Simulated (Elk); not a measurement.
# How AgI absorbs and reflects light

Wanted: where AgI starts to absorb, how strongly, and its refractive index. The cell comes from an older database entry, whose edges can differ from later determinations, mostly by under a per cent.

Program: Elk 11.2.3 (patched build). Level of theory: DFT, LDA, all-electron APW+lo, Dirac cores, scalar-relativistic bands, independent-particle optical response without local fields. Results are calculated unless marked as measured.

The database entry behind the starting cell differs from later determinations by our own check (about 0.3 % short), so it need not match the best structure at ambient conditions.

### Step 1. The structure

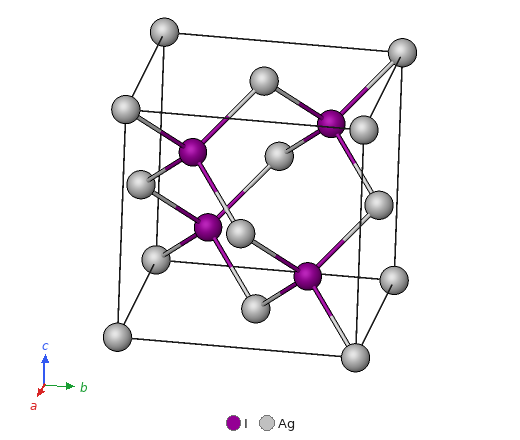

Start, viewed slightly off an axis; iodine purple, silver light grey. This picture shows the conventional cell, with its axes. Bonds to atoms that aren't drawn are left out. Some periodic images of atoms are drawn too.

Coordinates:

```cif
data_structure
_symmetry_space_group_name_H-M 'P 1'
_symmetry_Int_Tables_number 1
_cell_length_a 4.5771
_cell_length_b 4.5771
_cell_length_c 4.5771
_cell_angle_alpha 60.000
_cell_angle_beta 60.000
_cell_angle_gamma 60.000
_cell_volume 67.80
loop_
_atom_site_label
_atom_site_type_symbol
_atom_site_fract_x
_atom_site_fract_y
_atom_site_fract_z
_atom_site_occupancy
I1 I 0.75000 0.75000 0.75000 1
Ag2 Ag 0.00000 0.00000 0.00000 1
```

### Step 2. Ground state

First the ground state: is it a metal or has it a gap?

This step: DFT, LDA, all-electron APW+lo, Dirac cores, scalar-relativistic bands, ground state (Elk 11.2.3 (patched build)).

elk.in reads:

```
tasks
  0
  120

xctype
  3

nempty
  12

lorbcnd
  .true.

rgkmax
  7.0

swidth
  0.0018375

maxscl
  100

epsengy
  1e-05

sppath
  './'

avec
  0.000000000000 6.116098602351 6.116098602351
  6.116098602351 0.000000000000 6.116098602351
  6.116098602351 6.116098602351 0.000000000000

atoms
  2
  'I.in'
  1
  0.750000000000 0.750000000000 0.750000000000   0.000 0.000 0.000
  'Ag.in'
  1
  0.000000000000 0.000000000000 0.000000000000   0.000 0.000 0.000

ngridk
  9 9 9
```

The run is started by

```
$ OMP_NUM_THREADS=4 elk
```

Numbers of over 12 decimals in the logs are rounded to 6 here.

The log of the run:

```text
┌─────────────────────────┐
│ Elk code version 11.2.3 │
└─────────────────────────┘

All units are atomic (Hartree, Bohr, etc.)

┌─────────────────────────────────────────────────┐
│ Ground-state run starting from atomic densities │
└─────────────────────────────────────────────────┘

Lattice vectors :
   0.000000000       6.116098602       6.116098602
   6.116098602       0.000000000       6.116098602
   6.116098602       6.116098602       0.000000000

Reciprocal lattice vectors :
 -0.5136595823      0.5136595823      0.5136595823
  0.5136595823     -0.5136595823      0.5136595823
  0.5136595823      0.5136595823     -0.5136595823

Unit cell volume      :    457.5656677
Brillouin zone volume :   0.5421084468

Muffin-tin inner radius fraction :   0.1000000000E-01

Nuclei treated as point charges

Species : 1 (I)
 parameters loaded from : I.in
 name : iodine
 nuclear charge    :   -53.00000000
 electronic charge :    53.00000000
 atomic mass :    231332.6972
 muffin-tin radius :    2.600000000
 number of radial points in muffin-tin :    597
 inner part over the whole radius :   0.9964907323E-02
 number on inner part of muffin-tin    :    426
 approximate nuclear radius :   0.9002358621E-04
 number of mesh points to nuclear radius :    216
 atomic positions (lattice), magnetic fields (Cartesian) :
  1 :   0.00000000  0.00000000  0.00000000    0.00000000  0.00000000  0.00000000

Species : 2 (Ag)
 parameters loaded from : Ag.in
 name : silver
 nuclear charge    :   -47.00000000
 electronic charge :    47.00000000
 atomic mass :    196631.6998
 muffin-tin radius :    2.600000000
 number of radial points in muffin-tin :    597
 inner part over the whole radius :   0.9869554211E-02
 number on inner part of muffin-tin    :    425
 approximate nuclear radius :   0.8648227117E-04
 number of mesh points to nuclear radius :    213
 atomic positions (lattice), magnetic fields (Cartesian) :
  1 :   0.25000000  0.25000000  0.25000000    0.00000000  0.00000000  0.00000000

Total number of atoms per unit cell :    2
Total muffin-tin volume :    147.2443533
 ratio of muffin-tin to unit cell volume :   0.3217993911

Spin treatment :
 spin-unpolarised

Number of Bravais lattice symmetries :   48
Number of crystal symmetries         :   24
Crystal has no inversion symmetry
Complex Hermitian eigensolver will be used

k-point grid :      9     9     9
k-point offset :    0.000000000       0.000000000       0.000000000
k-point set is reduced with full crystal symmetry group
Total number of k-points :       55

Muffin-tin radius times maximum |G+k| :    7.000000000
 using average radius
Maximum |G+k| for APW functions       :    2.692307692
Maximum (1/2)|G+k|²                   :    3.624260355
Maximum |G| for potential and density :    12.00000000
Constant for pseudocharge density :    8
 order of it for each species :   15  15
 order of it for pair densities of each species (exact exchange by exxq0 0: 15) :   10  10
Radial integration step length :    1

G-vector grid sizes :     35    35    35
Number of G-vectors :    13371

Maximum angular momentum used for
 APW functions            :    8
 outer part of muffin-tin :    6
 inner part of muffin-tin :    2

Total nuclear charge    :   -100.0000000
Total core charge       :    64.00000000
Total valence charge    :    36.00000000
Total excess charge     :    0.000000000
Total electronic charge :    100.0000000

Effective Wigner radius, rₛ :    1.029883912

Number of empty states         :     24
Total number of valence states :     43
Total number of core states    :     64

Conduction state local-orbitals added automatically
Third-order local-orbitals added for an l without core states : F
Total number of local-orbitals :    131

Exchange-correlation functional :      3     0     0
 Perdew-Wang/Ceperley-Alder, Phys. Rev. B 45, 13244 (1992)
 gradient requirement :    0
 local density approximation (LDA)

Smearing type :    3
 Fermi-Dirac
Smearing width :   0.1837500000E-02
Effective electronic temperature (K) :    580.2366081

Mixing type :    3
 Broyden mixing, J. Phys. A: Math. Gen. 17, L317 (1984)

Kohn-Sham potential initialised from atomic data

┌──────────────────────────────┐
│ Self-consistent loop started │
└──────────────────────────────┘

┌─────────────────┐
│ Loop number : 1 │
└─────────────────┘

Energies :
 Fermi                       :     0.74851658278622E-02
 sum of occupied eigenvalues :     -7531.5866637283
 electron kinetic            :      13090.895956125
 core electron kinetic       :      12704.449369627
 Coulomb                     :     -25196.724157272
 Coulomb potential           :     -20194.780483292
 nuclear-nuclear             :     -1103.7298711066
 electron-nuclear            :     -28012.607637986
 Hartree                     :      3919.6133518207
 Madelung                    :     -15099.333915626
 xc potential                :     -427.70213656171
 exchange                    :     -310.64213110962
 correlation                 :     -9.568756
 electron entropic           :    -0.39720972442953E-07
 total energy                :     -12426.039087875

Density of states at Fermi energy :   0.1124997409E-02
 (states/Hartree/unit cell)

Estimated indirect band gap :   0.3258008930E-01
 from k-point 1 to k-point 1
Estimated direct band gap   :   0.3258008930E-01
 at k-point 1

Charges :
 core                        :    64.00000000
 valence                     :    36.00000000
 interstitial                :    3.192990301
 muffin-tins (core leakage)
  species : 1 (I)
   atom 1                    :    51.00170029     (  0.2025562625E-03)
  species : 2 (Ag)
   atom 1                    :    45.80530941     ( -0.5336243962E-05)
 total in muffin-tins        :    96.80700970
 total calculated charge     :    99.99965901
 total charge                :    100.0000000
 error                       :   0.3409937120E-03

┌─────────────────┐
│ Loop number : 2 │
└─────────────────┘

Energies :
 Fermi                       :     0.81656569357016E-02
 sum of occupied eigenvalues :     -7531.5570133982
 electron kinetic            :      13090.809246564
 core electron kinetic       :      12704.359835130
 Coulomb                     :     -25196.801204565
 Coulomb potential           :     -20194.726941501
 nuclear-nuclear             :     -1103.7298711066
 electron-nuclear            :     -28012.815555357
 Hartree                     :      3919.7442218988
 Madelung                    :     -15099.437733815
 xc potential                :     -427.63931846165
 exchange                    :     -310.64703043835
 correlation                 :     -9.568896
 electron entropic           :    -0.37607490634056E-07
 total energy                :     -12426.207884339

Density of states at Fermi energy :   0.1059087659E-02
 (states/Hartree/unit cell)

Estimated indirect band gap :   0.3280024365E-01
 from k-point 1 to k-point 1
Estimated direct band gap   :   0.3280024365E-01
 at k-point 1

Charges :
 core                        :    64.00000000
 valence                     :    36.00000000
 interstitial                :    3.191275807
 muffin-tins (core leakage)
  species : 1 (I)
   atom 1                    :    51.00030723     (  0.2025164054E-03)
  species : 2 (Ag)
   atom 1                    :    45.80841696     ( -0.5336246677E-05)
 total in muffin-tins        :    96.80872419
 total calculated charge     :    99.99965911
 total charge                :    100.0000000
 error                       :   0.3408890638E-03

RMS change in Kohn-Sham potential (target) :   0.7660836216E-01 (  0.1000000000E-05)
Absolute change in total energy (target)   :   0.1687964643     (  0.1000000000E-04)

[... 13 loops left out ...]

┌──────────────────┐
│ Loop number : 16 │
└──────────────────┘

Energies :
 Fermi                       :     0.99061051400402E-01
 sum of occupied eigenvalues :     -7523.9367321867
 electron kinetic            :      13094.006145967
 core electron kinetic       :      12705.112372812
 Coulomb                     :     -25199.358586871
 Coulomb potential           :     -20193.070906062
 nuclear-nuclear             :     -1103.7298711066
 electron-nuclear            :     -28019.607287014
 Hartree                     :      3923.9785712492
 Madelung                    :     -15102.823133840
 xc potential                :     -424.87197209152
 exchange                    :     -310.80642037895
 correlation                 :     -9.573406
 electron entropic           :    -0.90852722825702E-08
 total energy                :     -12425.732266952

Density of states at Fermi energy :   0.2231173257E-03
 (states/Hartree/unit cell)

Estimated indirect band gap :   0.3847834193E-01
 from k-point 1 to k-point 1
Estimated direct band gap   :   0.3847834193E-01
 at k-point 1

Charges :
 core                        :    64.00000000
 valence                     :    36.00000000
 interstitial                :    3.142205051
 muffin-tins (core leakage)
  species : 1 (I)
   atom 1                    :    50.94946563     (  0.1976051858E-03)
  species : 2 (Ag)
   atom 1                    :    45.90832932     ( -0.5336277930E-05)
 total in muffin-tins        :    96.85779495
 total calculated charge     :    99.99966985
 total charge                :    100.0000000
 error                       :   0.3301545053E-03

RMS change in Kohn-Sham potential (target) :   0.4926771787E-08 (  0.1000000000E-05)
Absolute change in total energy (target)   :   0.2472483175E-05 (  0.1000000000E-04)

Convergence targets achieved

┌──────────────────┐
│ Loop number : 17 │
└──────────────────┘

Energies :
 Fermi                       :     0.99061050983955E-01
 sum of occupied eigenvalues :     -7523.9367321955
 electron kinetic            :      13094.006145940
 core electron kinetic       :      12705.112372877
 Coulomb                     :     -25199.358586810
 Coulomb potential           :     -20193.070906051
 nuclear-nuclear             :     -1103.7298711066
 electron-nuclear            :     -28019.607286916
 Hartree                     :      3923.9785712129
 Madelung                    :     -15102.823133785
 xc potential                :     -424.87197208441
 exchange                    :     -310.80642037731
 correlation                 :     -9.573406
 electron entropic           :    -0.90852709224058E-08
 total energy                :     -12425.732266916

Density of states at Fermi energy :   0.2231172893E-03
 (states/Hartree/unit cell)

Estimated indirect band gap :   0.3847834253E-01
 from k-point 1 to k-point 1
Estimated direct band gap   :   0.3847834253E-01
 at k-point 1

Charges :
 core                        :    64.00000000
 valence                     :    36.00000000
 interstitial                :    3.142205047
 muffin-tins (core leakage)
  species : 1 (I)
   atom 1                    :    50.94946563     (  0.1976051844E-03)
  species : 2 (Ag)
   atom 1                    :    45.90832932     ( -0.5336276661E-05)
 total in muffin-tins        :    96.85779495
 total calculated charge     :    99.99966985
 total charge                :    100.0000000
 error                       :   0.3301545078E-03

┌──────────────────────────────┐
│ Self-consistent loop stopped │
└──────────────────────────────┘

Warning : core states of species 1 leak from the muffin-tin :   0.1976051844E-03

Wrote STATE.OUT
```

Elapsed: 14 s, on 4 threads of Arm Neoverse V1, shared host; peak memory 0.1 GiB.

Numbers from this step:

- total energy: -12426 Ha
- Fermi energy: 2.696 eV
- DOS at the Fermi level: 8.20e-6 states/eV/cell
- gap on the k-mesh: 1.047 eV
- direct gap on the mesh: 1.047 eV

There is a gap, 1.05 eV on this mesh (points off the mesh can give less), so no carriers' term is needed.

### Step 3. Independent particles

The spectrum is a sum over vertical transitions between filled and empty bands at the fixed density, so many empty bands are needed.

This step: DFT, LDA, all-electron APW+lo, Dirac cores, scalar-relativistic bands, independent-particle optical response without local fields (Elk 11.2.3 (patched build)).

elk.in, as its differences from that of step 2:

```diff
@@ -1,4 +1,6 @@
 tasks
-  0
-  120
+  121
+
+optcomp
+  1 1
 
@@ -17,9 +19,7 @@
 swidth
-  0.0018375
+  0.0055124
 
-maxscl
-  100
-
-epsengy
-  1e-05
+wplot
+  400 100 0
+  0.0 0.58799
```

The run is started by

```
$ OMP_NUM_THREADS=4 elk
```

The log of the run:

```text
┌─────────────────────────────────┐
│ Elk code version 11.2.3 started │
└─────────────────────────────────┘

┌────────────────────┐
│ Current task : 121 │
└────────────────────┘

Info(findsymcrys): atomic basis shift (lattice) :
  0.2500000000      0.2500000000      0.2500000000
See GEOMETRY.OUT for new atomic positions

Info(dielectric):
 dielectric tensor written to EPSILON_ij.OUT
 optical conductivity written to SIGMA_ij.OUT
 for components
  i = 1, j = 1

┌──────────────────┐
│ Elk code stopped │
└──────────────────┘
```

Wall time 1.3 s (4 threads); peak memory 0.04 GiB.

Numbers from this step:

```
electronic dielectric constant ε∞, mean over x, y and z (by symmetry where fewer were run) : 6.208
```

The Im ε, E ∥ x has structure finer than the step of the table below, so its rows give means over 1 eV, whole bins alone (the curve runs from 0 to 16.0 eV). Peaks (eV: height): 3.6: 4.50, 5.3: 8.32, 6.5: 8.46.

Sum at mesh points, not converged in k; values under the direct gap are tails of Lorentzian lines. Table of Im ε, E ∥ x by photon energy; means over each step:

```csv
photon energy (eV),"Im ε, E ∥ x"
1,0.581
2,1.52
3,2.71
4,3.59
5,5.73
6,6.67
7,6.84
8,4.25
9,2.44
10,2.04
11,1.33
12,1.00
13,0.859
14,0.924
15,1.07
```

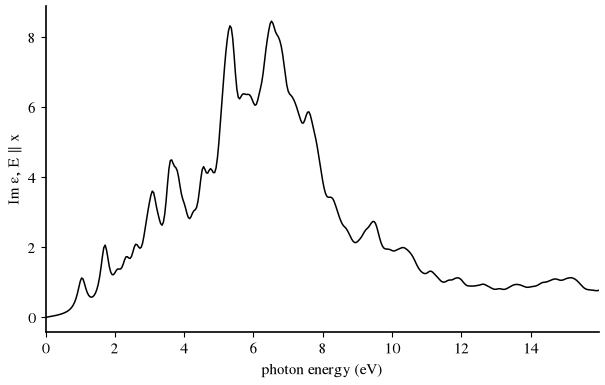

Im ε, E ∥ x, plotted against photon energy.

The reflectivity at normal incidence, E ∥ x has structure finer than the step of the table below, so its rows give means over 0.5 eV, whole bins alone (the curve runs from 0 to 16.0 eV). Peaks (eV: height): 3.56: 24.6, 5.36: 32.8, 7.96: 43.9, 9.64: 35.6, 10.72: 36.0, 15.44: 17.2.

Sum at mesh points, not converged in k. Table of reflectivity at normal incidence, E ∥ x by photon energy; means over each step:

```csv
photon energy (eV),"reflectivity at normal incidence, E ∥ x (%)"
0.5,18.7
1.0,19.3
1.5,20.1
2.0,19.2
2.5,20.6
3.0,22.3
3.5,22.8
4.0,20.2
4.5,22.8
5.0,27.1
5.5,30.1
6.0,28.0
6.5,34.1
7.0,37.2
7.5,37.6
8.0,42.0
8.5,39.2
9.0,30.5
9.5,31.6
10.0,30.1
10.5,32.6
11.0,31.4
11.5,26.5
12.0,22.9
12.5,18.0
13.0,14.7
13.5,10.9
14.0,9.89
14.5,10.0
15.0,12.6
15.5,15.9
```

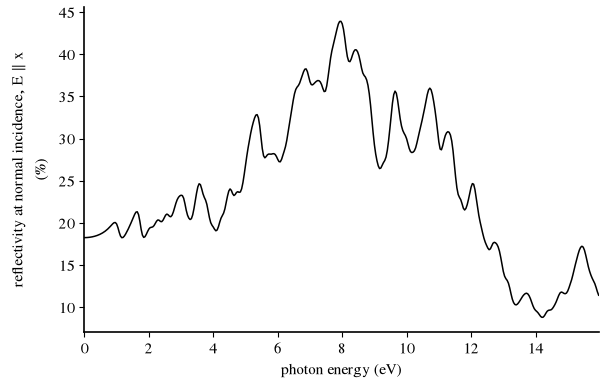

Reflectivity at normal incidence, E ∥ x against photon energy.

The loss function −Im 1/ε at q → 0, E ∥ x has structure finer than the step of the table below, so its rows give means over 1 eV, whole bins alone (the curve runs from 0 to 16.0 eV). Peaks (eV: height): 13.0: 1.23, 15.7: 1.25.

Sum at mesh points, not converged in k; values under the direct gap are tails of Lorentzian lines. Loss function −Im 1/ε at q → 0, E ∥ x against energy loss; means over each step:

```csv
energy loss (eV),"loss function −Im 1/ε at q → 0, E ∥ x"
1,0.0136
2,0.0341
3,0.0527
4,0.0798
5,0.0791
6,0.120
7,0.147
8,0.205
9,0.362
10,0.429
11,0.624
12,0.969
13,1.13
14,0.962
15,0.896
```

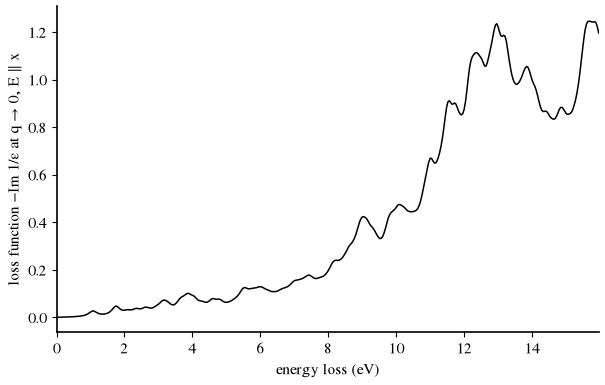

Loss function −Im 1/ε at q → 0, E ∥ x against energy loss.

From ε follow the optical constants at some laser and lamp lines:

```csv
wavelength (nm),n,k,R (%),1/α
800,2.67,0.206,20.9,309 nm
633,2.51,0.242,19.0,208 nm
532,2.59,0.334,20.3,127 nm
450,2.65,0.377,21.2,95 nm
405,2.65,0.669,23.1,48 nm
365,2.62,0.517,21.6,56 nm
248,2.85,0.873,26.8,23 nm
```

Below the direct gap, k and the depth come from the tails of the Lorentzian lines, not from transitions.

Rows near the edge hang on the gap, which this functional as a rule makes too small, and phonon-assisted absorption is left out.

### Step 4. Summary of results

| Item | Value |
| --- | --- |
| electronic dielectric constant ε∞, mean over x, y and z (by symmetry where fewer were run) (independent particles) | 6.21 |

At this level (LDA, independent particles) AgI has ε∞ = 6.21 and n = 2.58 at 1550 nm. On the mesh the gap is 1.05 eV and the least direct gap 1.05 eV. Excitons and phonon-assisted transitions are missing, and so are local fields; LDA gaps are as a rule too small, which pulls the onset down and ε∞ up. Spin-orbit coupling is left out although heavy atoms are present. The sum runs over mesh points 0.19 Å⁻¹ apart with no interpolation, so peaks are partly noise of the mesh; over so small a direct gap single mesh points weigh heavily, so ε∞, n and their changes from run to run can be far off.

[Machine, clock and banner lines and Python warnings are left out of the logs.]

[Logs are printed without paths, hosts, clocks, repeated set-up lines and the standing remarks that a program may print on its own settings, such as how far it seeks lower states.]

[Hosts, paths, dates, database ids (printed as entryN), source tags and the programs' standing remarks are cut or masked in the printed files.]
